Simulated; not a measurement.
## Elastic-constant calculation of Fe₃Co (part 1 of 2)

The run: elastic-constant calculation of Fe₃Co (4 atoms in the cell). Method and program: DFT PBEsol, scalar-relativistic, plane waves, PAW, spin-polarised.

The structure derives from a Materials Project entry. It belongs to a series of runs on one base structure; here: elastic constants, atoms relaxed. Figures and captions count atoms from 1; the log counts them from 0 in places.

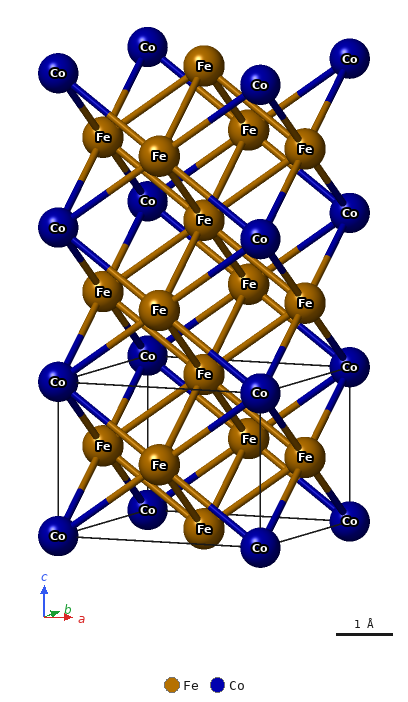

**Figure 1.** The structure (ball-and-stick view of the cell of the calculation, repeated 1 × 1 × 3, seen slightly off an axis). An atom can appear more than once, as a periodic image. Near neighbours in the periodic cell (some may lie outside the picture): Fe has 8 Fe at 2.43 Å; Fe has 4 Co at 2.43 Å and 4 Fe at 2.43 Å; Co has 8 Fe at 2.43 Å.

## Input
```yaml
crystal:
  lattice:
    - [3.9665252712, 0.0, 0.0]
    - [0.0, 3.9665252712, 0.0]
    - [0.0, 0.0, 2.7926961255]
  atoms:
    - { symbol: Fe, position: [0.5, 0.5, 0.0], spin: 2.49 }
    - { symbol: Fe, position: [0.5, 0.0, 0.5], spin: 2.8 }
    - { symbol: Fe, position: [0.0, 0.5, 0.5], spin: 2.8 }
    - { symbol: Co, position: [0.0, 0.0, 0.0], spin: 1.97 }
basis:
  ecutwfc: 420
kpoints:
  mp_grid: { grid: [10, 10, 16] }
hamiltonian:
  xc: pbesol
scf:
  occupations: { method: gaussian, width: 0.2 }
output:
  forces: true
  stress: true
  eigenvalues: true
  populations: true
magnetization:
  spin_polarized: true
elastic:
  mode: relaxed_ion
  amplitude: 0.005
  stencil: two_point
```

Run on 2 threads of Arm Neoverse V2, 24 GiB of memory available, shared host.

Launched with:
```bash
dft run input.yaml --threads 2 --pin off --max-ram 6144MiB --backend cpu --events-out ev --progress --plain --runs-dir out
```

## Log
```
Engine: dft, aarch64-unknown-linux-gnu
Pseudopotentials: kind: paw
Pseudopotential: Fe, paw, valence charge 16, recommended cutoff 420 eV (normal), Fe.paw
Pseudopotential: Co, paw, valence charge 17, recommended cutoff 420 eV (normal), Co.paw
Functional definition: PBEsol
  exchange = pbesol_x
  correlation = pbesol_c
Crystal: 4 atoms, lattice volume = 43.938 Å³
Basis set: ecut = 420 eV, 865 PW (Γ), exchange–correlation on 54×54×40 points (8 copies of the dense FFT grid, shifted against one another)
Bands: 46, of which v1, the nominal top of the filled ones, is band 33 counted from 1 (32 counted from 0)
Symmetry: 16 space group operations
Space group: P4/mmm (ITA 123), of the structure as read, at distance tolerance 3.5e-5 Å
Magnetic group: BNS 123.339 (UNI 999), of the structure as read, at distance tolerance 3.5e-5 Å
k-points: 189 of 1600
Non-local potential: Fe, projectors of the file, l = 0: 3, l = 1: 2, l = 2: 3, l = 3: 1
Non-local potential: Co, projectors of the file, l = 0: 3, l = 1: 2, l = 2: 3, l = 3: 1
PAW form: soft (Blöchl's): semilocal exchange-correlation on the pseudo side does not see the compensation charge
PAW frozen core: Fe, regenerated for the run's functional, and the local potential with it (the file was generated under x = pbe(κ = 0.804, μ = 0.2195149727645171), c = pbe(β = 0.06672455060314922))
PAW frozen core: Co, regenerated for the run's functional, and the local potential with it (the file was generated under x = pbe(κ = 0.804, μ = 0.2195149727645171), c = pbe(β = 0.06672455060314922))
PAW one-centre angular grid: Fe, 590 points (default); XC on 64 Gauss nodes
PAW one-centre angular grid: Co, 590 points (default); XC on 64 Gauss nodes
Initial density: superposition of atomic densities (chi_scale 0.1, normalization cell)
Starting moments: Σ|m| = 10.06 μB on 4 of 4 sites
Initial wavefunctions: pseudopotential atomic-orbital guess
Functional: x = pbesol(κ = 0.804, μ = 0.12345679012345678), c = pbesol(β = 0.046)
SCF 1 converged in 14 iterations: F = -18439.644414 eV  dr2 = 4.30e-8
  greatest PAW one-centre occupation: 1.002 electrons in one spin orbital (limit 2), on the Fe atom at site 1 (counted from 0), in its partial waves of l = 1
a single point of the input's cell can leave the moments in the input for a lower state (scf.lower_state_search): this run first made a single point of its cell. This run's own SCFs start from the density of the state that the single point found, with the moments in the input. The single point stayed on the moments in the input.
Initial density: read from a saved state, or passed on in memory by an earlier SCF of this step, an earlier step, the calling program or the single point that the run made first
Stability of the state it starts from, as read at its close in the collinear treatment: not read negative (Ritz values of 1 − χ₀K, real part plus size of imaginary part, from 0.78 to 0.92, by its mixing steps under the symmetry group of the SCF that read it); its run was given moments
Starting moments: Σ|m| = 10.06 μB on 4 of 4 sites; this step starts from the density that it was given
iter 1 solved again at ethr=3.59e-9 eV; its pass at ethr=3.10e-3 eV (dr2=2.33e-6 eV) is discarded
SCF iter   1: F=—  HF=-18439.644414 eV  |F-HF|=—  |Δ(HF+E_count)|=         —  Δρ=9.61e-7 (↑7.79e-7 ↓9.61e-7)  dr2=5.94e-10  dr2_m=3.43e-11  M=8.992 μB ∫|m|=9.407 μB  β_m=0.65  ethr=3.59e-9  ⟨swp⟩=4.2  Hψ=118547  notcnv=0
preconditioner: auto → none  [metal: Δε(μ)=0.003 eV  Ē_g=9.097 eV  σ=0.200 eV  W_gap=0.01  n_scr=4 (ndim 8)  ℏωp=32.2 eV  f_vac=0.000  D(μ)=2.48/eV (n_scr^D=30)]
SCF iter   2: F=—  HF=-18439.644414 eV  |F-HF|=—  |Δ(HF+E_count)|=   8.54e-8  Δρ=1.01e-6 (↑1.01e-6 ↓3.11e-7)  dr2=2.31e-10  dr2_m=1.38e-10  M=8.992 μB ∫|m|=9.407 μB  β_m=0.39  ethr=9.13e-13 (applied; sched 1.00e-12)  ⟨swp⟩=2.7  Hψ=33093  notcnv=0
SCF iter   3: F=—  HF=-18439.644414 eV  |F-HF|=—  |Δ(HF+E_count)|=  1.49e-10  Δρ=5.25e-7 (↑2.31e-7 ↓5.25e-7)  dr2=6.55e-11  dr2_m=3.78e-11  M=8.992 μB ∫|m|=9.407 μB  β_m=0.61  ethr=3.56e-13 (applied; sched 1.00e-12)  ⟨swp⟩=2.0  Hψ=29768  notcnv=0
SCF iter   4: F=—  HF=-18439.644414 eV  |F-HF|=—  |Δ(HF+E_count)|=  1.06e-10  Δρ=2.79e-7 (↑2.68e-7 ↓2.79e-7)  dr2=4.98e-12  dr2_m=2.87e-11  M=8.992 μB ∫|m|=9.407 μB  β_m=0.81  ethr=1.01e-13 (applied; sched 1.00e-12)  ⟨swp⟩=2.0  Hψ=29710  notcnv=0
SCF iter   5: F=—  HF=-18439.644414 eV  |F-HF|=—  |Δ(HF+E_count)|=  8.73e-11  Δρ=4.12e-7 (↑4.12e-7 ↓2.03e-7)  dr2=5.05e-11  dr2_m=2.14e-11  M=8.992 μB ∫|m|=9.407 μB  β_m=0.64  ethr=7.67e-15 (applied; sched 1.00e-12)  ⟨swp⟩=2.6  Hψ=31917  notcnv=0
SCF iter   6: F=—  HF=-18439.644414 eV  |F-HF|=—  |Δ(HF+E_count)|=  1.09e-11  Δρ=9.93e-8 (↑9.93e-8 ↓8.14e-8)  dr2=5.12e-12  dr2_m=1.90e-12  M=8.992 μB ∫|m|=9.407 μB  β_m=0.63  ethr=7.77e-14 (applied; sched 1.00e-12)  ⟨swp⟩=2.0  Hψ=29723  notcnv=0
SCF iter   7: F=—  HF=-18439.644414 eV  |F-HF|=—  |Δ(HF+E_count)|=  3.64e-12  Δρ=7.24e-8 (↑7.24e-8 ↓3.48e-8)  dr2=1.05e-12  dr2_m=9.25e-13  M=8.992 μB ∫|m|=9.407 μB  β_m=0.56  ethr=7.88e-15 (applied; sched 1.00e-12)  ⟨swp⟩=2.0  Hψ=24154  notcnv=0
SCF iter   8: F=—  HF=-18439.644414 eV  |F-HF|=—  |Δ(HF+E_count)|=    0.00e0  Δρ=2.25e-8 (↑2.25e-8 ↓2.20e-8)  dr2=2.47e-13  dr2_m=1.29e-13  M=8.992 μB ∫|m|=9.407 μB  β_m=0.61  ethr=1.61e-15 (applied; sched 1.00e-12)  ⟨swp⟩=2.0  Hψ=25621  notcnv=0
SCF iter   9: F=—  HF=-18439.644414 eV  |F-HF|=—  |Δ(HF+E_count)|=    0.00e0  Δρ=1.20e-8 (↑1.20e-8 ↓9.55e-9)  dr2=2.00e-14  dr2_m=4.06e-14  M=8.992 μB ∫|m|=9.407 μB  β_m=0.71  ethr=3.80e-16 (applied; sched 1.00e-12)  ⟨swp⟩=2.0  Hψ=24851  notcnv=0
SCF iter  10: F=—  HF=-18439.644414 eV  |F-HF|=—  |Δ(HF+E_count)|=  3.64e-12  Δρ=3.45e-9 (↑3.45e-9 ↓3.02e-9)  dr2=6.06e-16  dr2_m=3.99e-15  M=8.992 μB ∫|m|=9.407 μB  β_m=0.85  ethr=1.54e-16 (applied; sched 1.00e-12)  ⟨swp⟩=1.6  Hψ=19409  notcnv=0
SCF iter  11: F=—  HF=-18439.644414 eV  |F-HF|=—  |Δ(HF+E_count)|=  3.64e-12  Δρ=1.94e-9 (↑1.94e-9 ↓1.90e-9)  dr2=2.55e-15  dr2_m=6.79e-16  M=8.992 μB ∫|m|=9.407 μB  β_m=0.79  ethr=1.54e-16 (applied; sched 1.00e-12)  ⟨swp⟩=1.0  Hψ=17388  notcnv=0
SCF iter  12: F=-18439.644414 eV  HF=-18439.644414 eV  |F-HF|=3.64e-12  |Δ(HF+E_count)|=    0.00e0  Δρ=7.91e-9 (↑3.09e-9 ↓7.91e-9)  dr2=5.90e-14  dr2_m=2.48e-15  M=8.992 μB ∫|m|=9.407 μB  ethr=1.00e-12  ⟨swp⟩=2.1  Hψ=48040  notcnv=0
SCF 2 converged in 12 iterations: F = -18439.644414 eV  dr2 = 5.90e-14
[... from here on the iterations of each SCF are left out, up to the last one ...]
Crystal: 4 atoms, lattice volume = 43.719 Å³
Symmetry: 8 space group operations
k-points: 324 of 1600
Initial density: handed on by an earlier stage of this run
Initial wavefunctions: those handed on with the density
preconditioner: auto → Kerker (q_TF=auto, 2.915 Å⁻¹)  [metal: Δε(μ)=0.003 eV  Ē_g=9.133 eV  σ=0.200 eV  W_gap=0.01  n_scr=18 (ndim 8)  ℏωp=32.3 eV  f_vac=0.000  D(μ)=2.49/eV (n_scr^D=30)]
spin=Collinear: Kerker preconditioning applied to the charge; magnetization (m = ρ↑ − ρ↓) channel mixes plain (no charge-response kernel on spin).
SCF 3 converged in 20 iterations: F = -18439.643120 eV  dr2 = 1.65e-14
Crystal: 4 atoms, lattice volume = 44.158 Å³
Basis set: ecut = 420 eV, 877 PW (Γ), exchange–correlation on 54×54×40 points (8 copies of the dense FFT grid, shifted against one another)
preconditioner: auto → Kerker (q_TF=auto, 2.910 Å⁻¹)  [metal: Δε(μ)=0.001 eV  Ē_g=9.061 eV  σ=0.200 eV  W_gap=0.00  n_scr=18 (ndim 8)  ℏωp=32.1 eV  f_vac=0.000  D(μ)=2.46/eV (n_scr^D=30)]
spin=Collinear: Kerker preconditioning applied to the charge; magnetization (m = ρ↑ − ρ↓) channel mixes plain (no charge-response kernel on spin).
SCF 4 converged in 21 iterations: F = -18439.643139 eV  dr2 = 6.67e-14
preconditioner: auto → Kerker (q_TF=auto, 2.915 Å⁻¹)  [metal: Δε(μ)=0.001 eV  Ē_g=9.136 eV  σ=0.200 eV  W_gap=0.00  n_scr=18 (ndim 8)  ℏωp=32.3 eV  f_vac=0.000  D(μ)=2.48/eV (n_scr^D=30)]
spin=Collinear: Kerker preconditioning applied to the charge; magnetization (m = ρ↑ − ρ↓) channel mixes plain (no charge-response kernel on spin).
SCF 5 converged in 17 iterations: F = -18439.643336 eV  dr2 = 3.01e-14
preconditioner: auto → Kerker (q_TF=auto, 2.910 Å⁻¹)  [metal: Δε(μ)=0.003 eV  Ē_g=9.059 eV  σ=0.200 eV  W_gap=0.01  n_scr=18 (ndim 8)  ℏωp=32.1 eV  f_vac=0.000  D(μ)=2.47/eV (n_scr^D=30)]
spin=Collinear: Kerker preconditioning applied to the charge; magnetization (m = ρ↑ − ρ↓) channel mixes plain (no charge-response kernel on spin).
SCF 6 converged in 18 iterations: F = -18439.643359 eV  dr2 = 9.98e-15
Basis set: ecut = 420 eV, 867 PW (Γ), exchange–correlation on 54×54×40 points (8 copies of the dense FFT grid, shifted against one another)
Symmetry: 4 space group operations
k-points: 492 of 1600
eigensolver tolerance schedule calibrated: the retry pair's looser diagonalisation under-reported the residual by θ = 0.50 (0.10/decade); ethr = c·dr2/N_el runs at the constant in force after the calibration composes with the one it found (an armed cap, an earlier calibration), c = 9.8e-2
preconditioner: auto → Kerker (q_TF=auto, 2.912 Å⁻¹)  [metal: Δε(μ)=0.001 eV  Ē_g=9.097 eV  σ=0.200 eV  W_gap=0.00  n_scr=18 (ndim 8)  ℏωp=32.2 eV  f_vac=0.000  D(μ)=2.48/eV (n_scr^D=30)]
spin=Collinear: Kerker preconditioning applied to the charge; magnetization (m = ρ↑ − ρ↓) channel mixes plain (no charge-response kernel on spin).
SCF 7 converged in 16 iterations: F = -18439.643929 eV  dr2 = 6.96e-14
spin=Collinear: Kerker preconditioning applied to the charge; magnetization (m = ρ↑ − ρ↓) channel mixes plain (no charge-response kernel on spin).
SCF 8 converged in 20 iterations: F = -18439.643929 eV  dr2 = 5.28e-14
k-points: 279 of 1600
preconditioner: auto → Kerker (q_TF=auto, 2.912 Å⁻¹)  [metal: Δε(μ)=0.005 eV  Ē_g=9.097 eV  σ=0.200 eV  W_gap=0.02  n_scr=18 (ndim 8)  ℏωp=32.2 eV  f_vac=0.000  D(μ)=2.48/eV (n_scr^D=30)]
spin=Collinear: Kerker preconditioning applied to the charge; magnetization (m = ρ↑ − ρ↓) channel mixes plain (no charge-response kernel on spin).
SCF 9 converged in 15 iterations: F = -18439.644163 eV  dr2 = 4.32e-14
iter 1 solved again at ethr=3.76e-10 eV; its pass at ethr=3.10e-3 eV (dr2=2.44e-7 eV) is discarded
```

Cost: the PBEsol elastic-constant run behind this (4 atoms in its input) took 7.9 min (wall time) on 2 threads of Arm Neoverse V2. The machine was shared, and the program was a development build.
